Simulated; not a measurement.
Run report: Hf, density-of-states calculation

System: Hf (2 atoms in the cell).
Method: DFT PBE, spin-orbit coupling, plane waves, PAW.

The structure derives from an entry of the Crystallography Open Database. Figures and captions count atoms from 1; the log counts them from 0 in places.

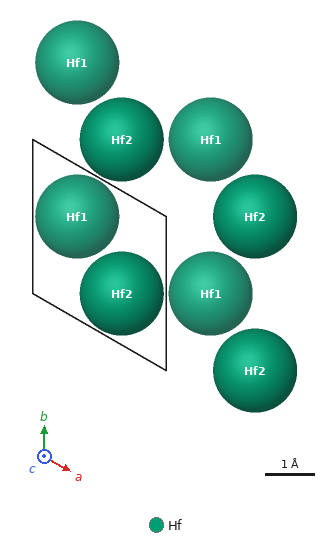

Fig. 1: The input geometry (spheres-only view of the cell of the calculation, repeated 2 × 2 × 1, along the c axis; atoms are numbered from 1 in the order of the input).

### Input
```yaml
crystal:
  lattice:
    - [3.2057721389, 0.0, 0.0]
    - [-1.6028860695, 2.776280111, 0.0]
    - [0.0, 0.0, 5.0654974694]
  atoms:
    - { symbol: Hf, position: [0.3333333333, 0.6666666667, 0.25] }
    - { symbol: Hf, position: [0.6666666667, 0.3333333333, 0.75] }
basis:
  ecutwfc: 420
  ecutrho_ratio: 4
kpoints:
  mp_grid: { grid: [16, 16, 10] }
hamiltonian:
  xc: pbe
scf:
  occupations: { method: gaussian, width: 0.05 }
output:
  forces: true
  stress: true
  eigenvalues: true
  populations: true
  dos: { projected: true, de: 0.02 }
magnetization:
  noncollinear: true
  spin_orbit: true
```

Hardware: 1 thread of Intel Xeon (Sapphire Rapids), 64 GiB of memory available, shared host.

Launched with:
```bash
dft run input.yaml --threads 1 --pin off --max-ram 2560MiB --backend cpu --events-out ev --progress --plain --runs-dir out
```

### Log
```
Engine: dft, x86_64-unknown-linux-gnu
Pseudopotentials: kind: paw_fr
Pseudopotential: Hf, paw_fr, valence charge 26, recommended cutoff 420 eV (normal), Hf.paw#standard-fr
Functional definition: PBE
  parameter kappa = 0.804
  parameter beta = 0.06672455060314922
  exchange = pbe_x(kappa = kappa, mu = beta*pi^2/3)
  correlation = pbe_c(beta = beta)
non-collinear run that drives no moment, with spin-orbit: no starting moment large enough to seed its density (crystal.atoms[].spin), no starting occupations that ask for one, no magnetisation constraint and no magnetic field, so the semilocal B_xc is pinned to zero
Crystal: 2 atoms, lattice volume = 45.084 Å³
Basis set: ecut = 420 eV, 881 PW (Γ), exchange–correlation on 48×48×72 points (8 copies of the dense FFT grid, shifted against one another)
Bands: 64, of which v1, the nominal top of the filled ones, is band 52 counted from 1 (51 counted from 0)
Symmetry: 24 space group operations + 24 with time reversal
Magnetic group: BNS 194.264 (UNI 1494), of the structure as read, at distance tolerance 3.6e-5 Å
k-points: 180 of 2560
Projection manifold: j_resolved (fully-relativistic pseudo-atomic orbitals)
Non-local potential: Hf, projectors of the file, l = 0: 3, l = 1: 4, l = 2: 4, l = 3: 6
PAW form: soft (Blöchl's): semilocal exchange-correlation on the pseudo side does not see the compensation charge
PAW one-centre angular grid: Hf, 590 points (default); XC on 64 Gauss nodes
Initial density: superposition of atomic densities (chi_scale 0.1, normalization cell)
Initial wavefunctions: pseudopotential atomic-orbital guess
Functional: x = pbe(κ = 0.804, μ = 0.2195149727645171), c = pbe(β = 0.06672455060314922)
SCF iter   1: F=—  HF=-31480.221173 eV  |F-HF|=—  |Δ(HF+E_count)|=         —  Δρ=3.60e-2  dr2=7.09e-1  dr2_m=0.00e0 (ungated)  ethr=3.10e-3  |M|=0.00e0 ∫|m|=0.00e0 μB  |m|>n=0.0e0 m-floor=0.0e0 τ_xc=0.0e0  β_m=0.30  ⟨swp⟩=5.5  Hψ=23049  notcnv=0  defer=38
preconditioner: auto → Kerker (q_TF=auto, 2.794 Å⁻¹)  [metal: Δε(μ)=0.014 eV  Ē_g=16.985 eV  σ=0.050 eV  W_gap=0.15  n_scr=22 (ndim 8)  ℏωp=38.3 eV  f_vac=0.000  D(μ)=1.30/eV (n_scr^D=8)]
spin=Noncollinear: Kerker preconditioning applied to the charge; magnetization (m_x, m_y, m_z) channels mix plain (no charge-response kernel on spin).
SCF iter   2: F=—  HF=-31480.131781 eV  |F-HF|=—  |Δ(HF+E_count)|=   8.94e-2  Δρ=2.84e-2  dr2=4.42e-1  dr2_m=0.00e0 (ungated)  ethr=1.36e-3  |M|=0.00e0 ∫|m|=0.00e0 μB  |m|>n=0.0e0 m-floor=0.0e0 τ_xc=0.0e0  β_m=0.65  ⟨swp⟩=1.1  Hψ=6688  notcnv=0  defer=406
SCF iter   3: F=—  HF=-31480.022433 eV  |F-HF|=—  |Δ(HF+E_count)|=   1.09e-1  Δρ=9.15e-3  dr2=4.82e-2  dr2_m=0.00e0 (ungated)  ethr=8.50e-4  |M|=0.00e0 ∫|m|=0.00e0 μB  |m|>n=0.0e0 m-floor=0.0e0 τ_xc=0.0e0  β_m=0.54  ⟨swp⟩=2.1  Hψ=9097  notcnv=0  defer=970
SCF iter   4: F=—  HF=-31479.984616 eV  |F-HF|=—  |Δ(HF+E_count)|=   3.78e-2  Δρ=2.87e-3  dr2=1.79e-3  dr2_m=0.00e0 (ungated)  ethr=9.27e-5  |M|=0.00e0 ∫|m|=0.00e0 μB  |m|>n=0.0e0 m-floor=0.0e0 τ_xc=0.0e0  β_m=0.77  ⟨swp⟩=2.0  Hψ=10577  notcnv=0  defer=970
SCF iter   5: F=—  HF=-31479.987534 eV  |F-HF|=—  |Δ(HF+E_count)|=   2.92e-3  Δρ=1.34e-3  dr2=8.47e-4  dr2_m=0.00e0 (ungated)  ethr=3.44e-6  |M|=0.00e0 ∫|m|=0.00e0 μB  |m|>n=0.0e0 m-floor=0.0e0 τ_xc=0.0e0  β_m=0.83  ⟨swp⟩=2.0  Hψ=10016  notcnv=0  defer=970
SCF iter   6: F=—  HF=-31479.987404 eV  |F-HF|=—  |Δ(HF+E_count)|=   1.30e-4  Δρ=1.87e-4  dr2=1.38e-5  dr2_m=0.00e0 (ungated)  ethr=1.63e-6  |M|=0.00e0 ∫|m|=0.00e0 μB  |m|>n=0.0e0 m-floor=0.0e0 τ_xc=0.0e0  β_m=0.92  ⟨swp⟩=2.0  Hψ=6101  notcnv=0  defer=970
SCF iter   7: F=—  HF=-31479.987418 eV  |F-HF|=—  |Δ(HF+E_count)|=   1.42e-5  Δρ=5.30e-5  dr2=1.16e-6  dr2_m=0.00e0 (ungated)  ethr=2.66e-8  |M|=0.00e0 ∫|m|=0.00e0 μB  |m|>n=0.0e0 m-floor=0.0e0 τ_xc=0.0e0  β_m=0.96  ⟨swp⟩=2.1  Hψ=10017  notcnv=0  defer=970
SCF iter   8: F=-31479.987418 eV  HF=-31479.987418 eV  |F-HF|=1.37e-9  |Δ(HF+E_count)|=   7.09e-8  Δρ=8.49e-6  dr2=2.74e-8  dr2_m=0.00e0 (ungated)  ethr=1.92e-10  |M|=0.00e0 ∫|m|=0.00e0 μB  |m|>n=0.0e0 m-floor=0.0e0 τ_xc=0.0e0  ⟨swp⟩=9.6  Hψ=28208  notcnv=0
SCF 1 converged in 8 iterations: F = -31479.987418 eV  dr2 = 2.74e-8
  greatest PAW one-centre occupation: 0.998 electrons in one spin orbital (limit 2), on the Hf atom at site 1 (counted from 0), in its partial waves of l = 0
SCF converged after 8 iterations
Magnetization: |M| = 0.0000 μB,  M = (+0.0000, +0.0000, +0.0000) μB
Absolute magnetization: 0.0000 μB (∫|m|)
  site 0: m = (+0.0000, +0.0000, +0.0000) μB, |m| = 0.0000 μB  (R = 1.29 Å)
  site 1: m = (+0.0000, +0.0000, +0.0000) μB, |m| = 0.0000 μB  (R = 1.29 Å)
Free energy (F): -31479.987418 eV
Harris-Foulkes:  -31479.987418 eV  (|F-HF|=1.37e-9)
Internal energy: -31479.985121 eV  (E = F + TS)
E sigma→0 (E₀):  -31479.986270 eV
Entropy (-TS):   -0.002297 eV (-1.148 meV/atom)
Fermi energy:    19.732963 eV
--- Per-component energies (eV) ---
  E_band       = 62.419384
  E_kinetic    = 848.049460
  E_local      = -10181.025333  (includes V_loc(G=0)·N_el)
  E_nonlocal   = -2491.518359
  E_hartree    = 4786.971357
  E_xc         = -599.352864
  E_vxc        = -531.945758  (∫ρ·V_xc dr)
  E_paw        = -13892.379601  (= ΣΔE_a)
  E_vpaw       = 2844.919760  (= ΣTr[D̂ρ^β])
  E_aug_tail   = -0.000002  (compensation charges beyond the density's cutoff)
  E_ewald      = -9950.729779
  E_smearing   = -0.002297  (= −TS)
  E_closure    = 0.000000  (closes the sum)
  Σ components = -31479.987418   (vs F -31479.987418, Δ=0.00e0)
--- Forces (eV/Å), atoms counted from 1 ---
  atom   1  Hf     0.00000000    -0.00000000     0.00000000
  atom   2  Hf     0.00000000     0.00000000     0.00000000
  max |Σ_I F_I| component: 4.63e-17 eV/Å
--- Stress (GPa, compression-positive) ---
       -0.332375       0.000000       0.000000
        0.000000      -0.332375       0.000000
        0.000000       0.000000      -0.133130
  P = ⅓ Tr σ = -0.2660 GPa (-2.660 kbar)
--- Band table (eV; the first three rows and the last of 180) ---
  k-point 0: bands = ["-42.0836", "-42.0836", "-42.0138", "-42.0138", "-16.4039", "-16.4039", "-16.1700", "-16.1700", "-8.9788", "-8.9788", "-8.4007", "-8.4007", "-8.2491", "-8.2491", "-8.2421", "-8.2421", "7.0296", "7.0296", "7.0316", "7.0316", "7.0317", "7.0317", "7.0335", "7.0335", "7.0583", "7.0583", "7.0586", "7.0586", "8.7612", "8.7612", "8.7640", "8.7640", "8.7689", "8.7689", "8.7718", "8.7718", "8.7766", "8.7766", "8.7944", "8.7944", "8.8137", "8.8137", "8.8156", "8.8156", "12.3994", "12.3994", "16.0595", "16.0595", "20.2892", "20.2892", "20.7224", "20.7224", "21.1028", "21.1028", "21.1501", "21.1501", "21.4839", "21.4839", "21.9469", "21.9469", "22.3130", "22.3130", "22.5293", "22.5293"]
  k-point 1: bands = ["-42.0819", "-42.0819", "-42.0155", "-42.0155", "-16.3981", "-16.3981", "-16.1756", "-16.1756", "-8.9623", "-8.9623", "-8.3970", "-8.3970", "-8.2619", "-8.2619", "-8.2529", "-8.2529", "7.0296", "7.0296", "7.0316", "7.0316", "7.0317", "7.0317", "7.0335", "7.0335", "7.0584", "7.0584", "7.0586", "7.0586", "8.7602", "8.7602", "8.7637", "8.7637", "8.7696", "8.7696", "8.7726", "8.7726", "8.7762", "8.7762", "8.7938", "8.7938", "8.8144", "8.8144", "8.8160", "8.8160", "12.4910", "12.4910", "16.0107", "16.0107", "20.1625", "20.1625", "20.6777", "20.6777", "20.9861", "20.9861", "21.1249", "21.1249", "21.4221", "21.4221", "21.8594", "21.8594", "22.4716", "22.4716", "22.6642", "22.6642"]
  k-point 2: bands = ["-42.0770", "-42.0770", "-42.0205", "-42.0205", "-16.3813", "-16.3813", "-16.1921", "-16.1921", "-8.9142", "-8.9142", "-8.3863", "-8.3863", "-8.3188", "-8.3188", "-8.2637", "-8.2637", "7.0296", "7.0296", "7.0313", "7.0313", "7.0319", "7.0319", "7.0335", "7.0335", "7.0585", "7.0585", "7.0586", "7.0586", "8.7581", "8.7581", "8.7625", "8.7625", "8.7715", "8.7715", "8.7740", "8.7740", "8.7755", "8.7755", "8.7922", "8.7922", "8.8159", "8.8159", "8.8171", "8.8171", "12.7596", "12.7596", "15.8388", "15.8388", "19.8928", "19.8928", "20.5925", "20.5925", "20.7920", "20.7920", "20.9814", "20.9814", "21.2533", "21.2533", "21.6410", "21.6410", "22.8680", "22.8680", "23.0257", "23.0257"]
  k-point 179: bands = ["-42.0098", "-42.0098", "-42.0098", "-42.0098", "-16.4210", "-16.4210", "-16.4177", "-16.4177", "-9.0017", "-9.0017", "-8.8001", "-8.8001", "-8.6870", "-8.6870", "-8.4855", "-8.4855", "7.0286", "7.0286", "7.0305", "7.0305", "7.0323", "7.0323", "7.0347", "7.0347", "7.0579", "7.0579", "7.0580", "7.0580", "8.7656", "8.7656", "8.7685", "8.7685", "8.7740", "8.7740", "8.7741", "8.7741", "8.7791", "8.7791", "8.7813", "8.7813", "8.8076", "8.8076", "8.8086", "8.8086", "17.7420", "17.7420", "17.8671", "17.8671", "18.3441", "18.3441", "18.5662", "18.5662", "19.3431", "19.3431", "19.6306", "19.6306", "22.1028", "22.1028", "22.3726", "22.3726", "24.8288", "24.8288", "24.8569", "24.8569"]
--- Löwdin populations: 2 sites ---
  site symbol       q [e]
     0     Hf     25.9163
     1     Hf     25.9163
  spilling = 0.003218 (of n_electrons = 52.000000)
```

### File populations.tsv
```
# site	symbol	l	j	q
# orbitals = lowdin
# n_electrons = 52.000000
# spilling = 0.003218
0	Hf	0_5S	0.5	1.957676
0	Hf	0_6S	0.5	0.852193
0	Hf	1_5P	0.5	1.994788
0	Hf	1_5P	1.5	3.982210
0	Hf	2_5D	1.5	1.270512
0	Hf	2_5D	2.5	1.863739
0	Hf	3_4F	2.5	5.998043
0	Hf	3_4F	3.5	7.997163
1	Hf	0_5S	0.5	1.957676
1	Hf	0_6S	0.5	0.852193
1	Hf	1_5P	0.5	1.994788
1	Hf	1_5P	1.5	3.982210
1	Hf	2_5D	1.5	1.270512
1	Hf	2_5D	2.5	1.863739
1	Hf	3_4F	2.5	5.998043
1	Hf	3_4F	3.5	7.997163
```

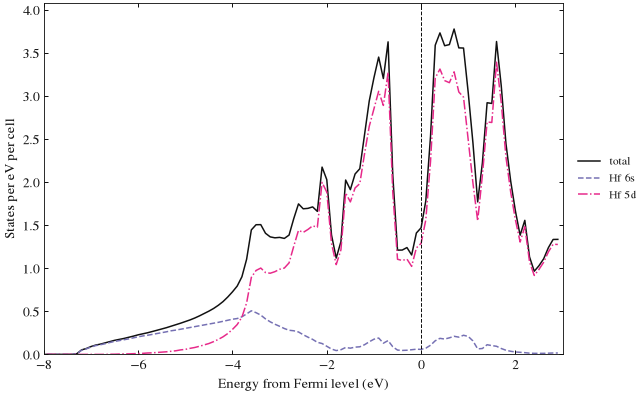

Fig. 2: Density of states (projected on Löwdin-orthogonalised atomic shells), with energies from the Fermi level. There are states at the Fermi level: a metal at this level of theory.

### Summary

- outcome: converged
- space group (tolerance 0.01 Å): P6₃/mmc (194)
- electrons treated: 52
- free energy: −31479.9874 eV
- Fermi energy: 19.733 eV
- gap on the k-point mesh: none (metallic)
- net moment of the cell: 0.00 μB
- integrated absolute moment: 0.00 μB
- pressure: −0.27 GPa
- largest force (length of the vector): under 0.001 eV/Å
- wall time: 61 s
- peak memory: 1 GiB
